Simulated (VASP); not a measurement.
# Al2O3 (R-3c) under a change of volume

Strain engineering needs slopes: what does a change of volume do to the lattice and the band edges of Al2O3?

Method: LDA; plane waves and PAW (Al, O), in the first sound run; inputs show where later runs differ, in VASP 6.6.1.

**1. The structure**

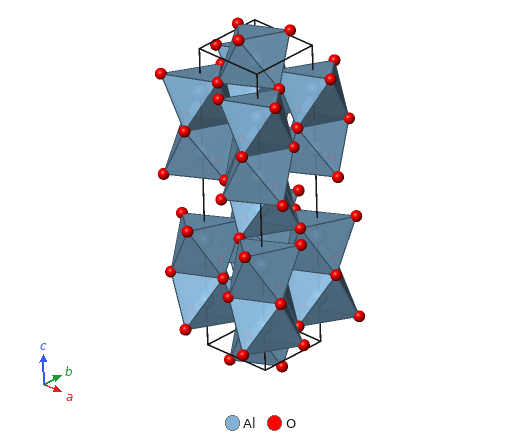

The starting structure, seen slightly off an axis (aluminium light blue, oxygen red). This picture shows the conventional cell, with its axes. Some periodic images of atoms are drawn too.

Structure file:

```
Al O
1.0
     2.37850    1.37323    4.32923
    -2.37850    1.37323    4.32923
     0.00000   -2.74646    4.32923
Al O
4 6
Direct
  0.35218 0.35218 0.35218
  0.14782 0.14782 0.14782
  0.64782 0.64782 0.64782
  0.85218 0.85218 0.85218
  0.55625 0.94375 0.25000
  0.25000 0.55625 0.94375
  0.94375 0.25000 0.55625
  0.44375 0.05625 0.75000
  0.75000 0.44375 0.05625
  0.05625 0.75000 0.44375
```

**2. Relax the crystal, LDA**

The series starts from the cell that this level prefers, so that zero strain is near zero stress.

This step took 2 runs in a row; the last is shown.

Level: LDA; plane waves and PAW (Al, O).

Input file INCAR:

```
SYSTEM = Al2O3
PREC = Accurate
ENCUT = 600
EDIFF = 1E-06
NELM = 120
ISMEAR = 0
SIGMA = 0.02
LREAL = .FALSE.
ALGO = Normal
GGA = CA
NBANDS = 34
LASPH = .TRUE.
LORBIT = 11
LWAVE = .FALSE.
LCHARG = .FALSE.
KPAR = 16
IBRION = 2
NSW = 40
ISIF = 3
EDIFFG = -0.005
POTIM = 0.4
```

Input file POSCAR:

```
Al2O3
1.0
    2.3659875843      1.3660035685      4.2982177952
   -2.3659875843      1.3660035685      4.2982177952
    0.0000000000     -2.7320071370      4.2982177952
Al O
4 6
Direct
    0.3519865692      0.3519865692      0.3519865692
    0.1480134308      0.1480134308      0.1480134308
    0.6480134308      0.6480134308      0.6480134308
    0.8519865692      0.8519865692      0.8519865692
    0.5557422272      0.9442577728      0.2500000000
    0.2500000000      0.5557422272      0.9442577728
    0.9442577728      0.2500000000      0.5557422272
    0.4442577728      0.0557422272      0.7500000000
    0.7500000000      0.4442577728      0.0557422272
    0.0557422272      0.7500000000      0.4442577728
```

Input file KPOINTS:

```
Automatic mesh
0
Gamma
8 8 8
0 0 0
```

PAW data sets: Al and O (LDA family, release 64).

On the command line:

```console
$ mpirun -np 16 vasp_std
```

Log:

```text
[banner, memory and clock lines left out]
running   16 mpi-ranks, on    1 nodes
[...]
|                                                                             |
|           W    W    AA    RRRRR   N    N  II  N    N   GGGG   !!!           |
|           W    W   A  A   R    R  NN   N  II  NN   N  G    G  !!!           |
|           W    W  A    A  R    R  N N  N  II  N N  N  G       !!!           |
|           W WW W  AAAAAA  RRRRR   N  N N  II  N  N N  G  GGG   !            |
|           WW  WW  A    A  R   R   N   NN  II  N   NN  G    G                |
|           W    W  A    A  R    R  N    N  II  N    N   GGGG   !!!           |
|                                                                             |
|     For optimal performance we recommend to set                             |
|       NCORE = 2 up to number-of-cores-per-socket                            |
|     NCORE specifies how many cores store one orbital (NPAR=cpu/NCORE).      |
|     This setting can greatly improve the performance of VASP for DFT.       |
[...]
|     Unfortunately you need to use the default for GW and RPA                |
|     calculations (for HF NCORE is supported but not extensively tested      |
|     yet).                                                                   |
|                                                                             |

 LDA part: xc-table for (Slater(with rela. corr.)+CA(PZ))
 , standard interpolation
 POSCAR, INCAR and KPOINTS ok, starting setup
[...]
entering main loop
       N       E                     dE             d eps       ncg     rms          rms(c)
DAV:   1     0.242573787541E+03    0.24257E+03   -0.27748E+04  4420   0.151E+03
DAV:   2    -0.780388753713E+02   -0.32061E+03   -0.30963E+03  5662   0.309E+02
DAV:   3    -0.914897386609E+02   -0.13451E+02   -0.13406E+02  5694   0.641E+01
DAV:   4    -0.915906303547E+02   -0.10089E+00   -0.10083E+00  5520   0.640E+00
[...]
DAV:  10    -0.831268840539E+02   -0.60844E-04   -0.47846E-04  5286   0.138E-01    0.646E-02
DAV:  11    -0.831268654158E+02    0.18638E-04   -0.13091E-04  5462   0.675E-02    0.263E-02
DAV:  12    -0.831268655465E+02   -0.13068E-06   -0.39602E-06  5414   0.136E-02
   1 F= -.83126866E+02 E0= -.83126866E+02  d E =-.831269E+02
[...]
reached required accuracy - stopping structural energy minimisation
```

Run time: 12 s. Hardware: 16 MPI ranks of Intel Xeon 6975P-C (Granite Rapids), shared host; peak memory 5.3 GiB; 3 min of CPU time.

Lines that name or quote the potential files are left out of all logs, and their timing lines are given in words.

Parts of OUTCAR (step 2):

```text
  Total        0.0379958      0.0379958      0.0232384      0.0000000      0.0000000      0.0000000
  in kB        0.7303682      0.7303682      0.4466965      0.0000000      0.0000000      0.0000000
  external PRESSURE =       0.6358110 kB  Pullay stress =       0.0000000 kB

 POSITION                                       TOTAL-FORCE (eV/Angst)
 -----------------------------------------------------------------------------------
      0.00000      0.00000      4.53874        -0.000000     -0.000000      0.002458
      0.00000      0.00000      1.90858        -0.000000     -0.000000     -0.002458
      0.00000      0.00000      8.35591        -0.000000     -0.000000     -0.002458
      0.00000      0.00000     10.98607        -0.000000     -0.000000      0.002458
     -0.91922      1.36600      7.52188         0.001585     -0.000000     -0.000000
     -0.72338     -1.47907      7.52188        -0.000793      0.001373     -0.000000
      1.64261      0.11307      7.52188        -0.000793     -0.001373     -0.000000
      0.91922     -1.36600      5.37277        -0.001585     -0.000000      0.000000
      0.72338      1.47907      5.37277         0.000793     -0.001373     -0.000000
     -1.64261     -0.11307      5.37277         0.000793      0.001373     -0.000000
 -----------------------------------------------------------------------------------
    total drift:                               -0.000000      0.000000      0.000000

  FREE ENERGIE OF THE ION-ELECTRON SYSTEM (eV)
  ---------------------------------------------------
  free  energy   TOTEN  =       -83.1268655465 eV

  energy  without entropy=      -83.1268655465  energy(sigma->0) =      -83.12686555

 reached required accuracy - stopping structural energy minimisation

[... 3 further parts left out ...]
[key lines of the parts left out:]
E-fermi :   6.1359
```

Read from the output:

* energy(sigma→0) of the program: -83.1269 eV
* stress, compression positive: xx, yy, zz 0.07, 0.07, 0.04 GPa
* volume: 83.350 Å³
* ionic steps: 1

**3. Relax at fixed volume, LDA**

One member in full: the volume is scaled by 0.94, and shape and atoms relax at that volume.

Level: LDA; plane waves and PAW (Al, O).

Input file INCAR:

```
SYSTEM = Al2O3
PREC = Accurate
ENCUT = 600
EDIFF = 1E-07
NELM = 120
ISMEAR = 0
SIGMA = 0.02
LREAL = .FALSE.
ALGO = Normal
GGA = CA
NBANDS = 34
LASPH = .TRUE.
LORBIT = 11
LWAVE = .FALSE.
LCHARG = .FALSE.
KPAR = 8
IBRION = 2
NSW = 40
ISIF = 4
EDIFFG = -0.004
POTIM = 0.4
```

POSCAR: that of step 2 with these lines changed.

```diff
@@ -2,5 +2,5 @@
 1.0
-    2.3659875843      1.3660035685      4.2982177952
-   -2.3659875843      1.3660035685      4.2982177952
-    0.0000000000     -2.7320071370      4.2982177952
+    2.3176885710      1.3381181202      4.2104744444
+   -2.3176885710      1.3381181202      4.2104744444
+    0.0000000000     -2.6762362403      4.2104744444
 Al O
```

KPOINTS is that of step 2.

On the command line:

```console
$ mpirun -np 8 vasp_std
```

Log:

```text
[banner, memory and clock lines left out]
running    8 mpi-ranks, on    1 nodes
[...]
[... a notice as in an earlier step ...]

 LDA part: xc-table for (Slater(with rela. corr.)+CA(PZ))
 , standard interpolation
 POSCAR, INCAR and KPOINTS ok, starting setup
[...]
entering main loop
       N       E                     dE             d eps       ncg     rms          rms(c)
DAV:   1     0.244247644139E+03    0.24425E+03   -0.28209E+04  4420   0.153E+03
DAV:   2    -0.788098783335E+02   -0.32306E+03   -0.31355E+03  5656   0.314E+02
DAV:   3    -0.915396893920E+02   -0.12730E+02   -0.12690E+02  5706   0.632E+01
DAV:   4    -0.916312570462E+02   -0.91568E-01   -0.91518E-01  5496   0.613E+00
[...]
DAV:  12    -0.828318971275E+02    0.26287E-07   -0.23438E-06  5462   0.110E-02    0.574E-03
DAV:  13    -0.828318968929E+02    0.23463E-06   -0.95196E-07  5480   0.586E-03    0.143E-03
DAV:  14    -0.828318968916E+02    0.12528E-08   -0.28385E-08  2964   0.105E-03
   1 F= -.82831897E+02 E0= -.82831897E+02  d E =-.828319E+02
[... from here on, the cycles between the ionic steps are left out ...]
   2 F= -.82833308E+02 E0= -.82833308E+02  d E =-.141112E-02
   3 F= -.82833310E+02 E0= -.82833310E+02  d E =-.141337E-02
   4 F= -.82833310E+02 E0= -.82833310E+02  d E =-.141287E-02
   5 F= -.82833314E+02 E0= -.82833314E+02  d E =-.420421E-05
 trial-energy change:   -0.000004  1 .order   -0.000004   -0.000011    0.000003
 step:   0.7999(harm=  0.7999)  dis= 0.00024  next Energy=   -82.833314 (dE=-0.425E-05)
 reached required accuracy - stopping structural energy minimisation
```

Wall time 42 s (8 MPI ranks); peak memory 2.6 GiB; 5.5 min of CPU time.

OUTCAR, selected parts (step 3):

```text
  Total        8.9692226      8.9692226      8.9993822      0.0000000      0.0000000     -0.0000000
  in kB      183.4144588    183.4144588    184.0312014      0.0000000      0.0000000     -0.0000000
  external PRESSURE =     183.6200397 kB  Pullay stress =       0.0000000 kB

 POSITION                                       TOTAL-FORCE (eV/Angst)
 -----------------------------------------------------------------------------------
      0.00000      0.00000      4.43730        -0.000000      0.000000      0.001110
      0.00000      0.00000      1.86768        -0.000000     -0.000000     -0.001110
      0.00000      0.00000      8.17266        -0.000000     -0.000000     -0.001110
      0.00000      0.00000     10.74227        -0.000000      0.000000      0.001110
     -0.89804      1.33926      7.35581         0.000092      0.000000      0.000000
     -0.71081     -1.44735      7.35581        -0.000046      0.000079      0.000000
      1.60885      0.10810      7.35581        -0.000046     -0.000079     -0.000000
      0.89804     -1.33926      5.25415        -0.000092      0.000000     -0.000000
      0.71081      1.44735      5.25415         0.000046     -0.000079     -0.000000
     -1.60885     -0.10810      5.25415         0.000046      0.000079      0.000000
 -----------------------------------------------------------------------------------
    total drift:                                0.000000     -0.000000     -0.000000

  FREE ENERGIE OF THE ION-ELECTRON SYSTEM (eV)
  ---------------------------------------------------
  free  energy   TOTEN  =       -82.8333139625 eV

  energy  without entropy=      -82.8333139625  energy(sigma->0) =      -82.83331396

[... 2 parts as in an earlier step ...]

[... 2 further parts left out ...]
[key lines of the parts left out:]
E-fermi :   6.9304
```

Read from the output:

```
energy(sigma→0) of the program : -82.8333 eV
stress, compression positive   : xx, yy, zz 18.34, 18.34, 18.40 GPa
ionic steps                    : 5
```

[end of part 1 of 3]

[Lines on the potential files, build, host, timing and source positions are cut from VASP's logs without a mark.]

[Logs are printed without paths, hosts, clocks, repeated set-up lines and the standing remarks that a program may print on its own settings, such as how far it seeks lower states.]

[Hosts, paths, dates, database ids (printed as entryN), source tags and the programs' standing remarks are cut or masked in the printed files.]

[In band tables of VASP the shares of atoms and orbitals are scaled to a sum of 1 inside the atoms' spheres.]
